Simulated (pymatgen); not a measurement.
# BaCoS₂: X-ray and neutron lines compared

BaCoS₂, tetragonal, space group P4/nmm (No. 129); a = 4.568 Å and c = 8.942 Å. Both patterns were computed from this one structure by kinematic theory, for X-rays of 0.7749 Å and neutrons of 2.0775 Å (nuclear scattering alone). The axis d doesn’t depend on the wavelength, so lines of the same planes stand at the same place.

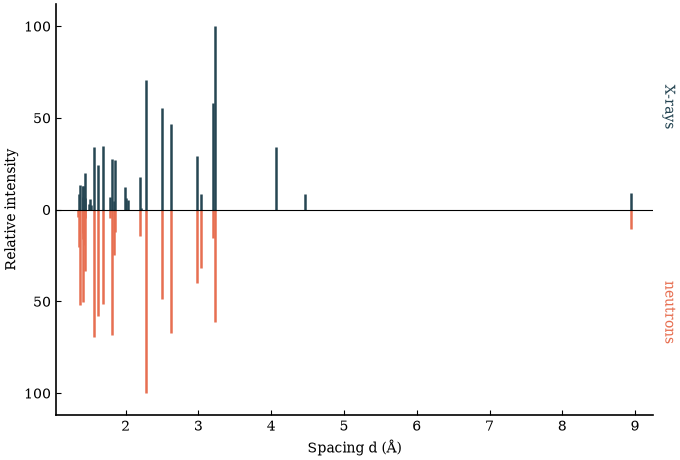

In the range that both cover, (110) (d = 3.230 Å) is the strongest line with X-rays and (200) (d = 2.284 Å) with neutrons. (203) goes from 28 % with X-rays to 68 % with neutrons. (102) goes from 58 % with X-rays to 15 % with neutrons. X-rays scatter from electrons, so Ba with 56 of them outweighs S with 16, and the atoms' scattering falls off towards small d. Neutrons scatter from nuclei, without such a fall-off, and with scattering lengths that have nothing to do with the number of electrons: 5.1 fm for Ba, 2.5 fm for Co and 2.8 fm for S. The X-ray pattern was computed with B factors of 0.2 to 0.4 Å², the neutron pattern with the atoms at rest. Both patterns are scaled to their strongest line in the range shown, and some weak lines are left out.

Run times and hardware (pymatgen, BaCoS2), all on 1 thread of Arm Neoverse V1, shared host:

| run | wall time |
| --- | --- |
| X-ray powder pattern | 1.8 s |
| neutron powder pattern | 1.6 s |
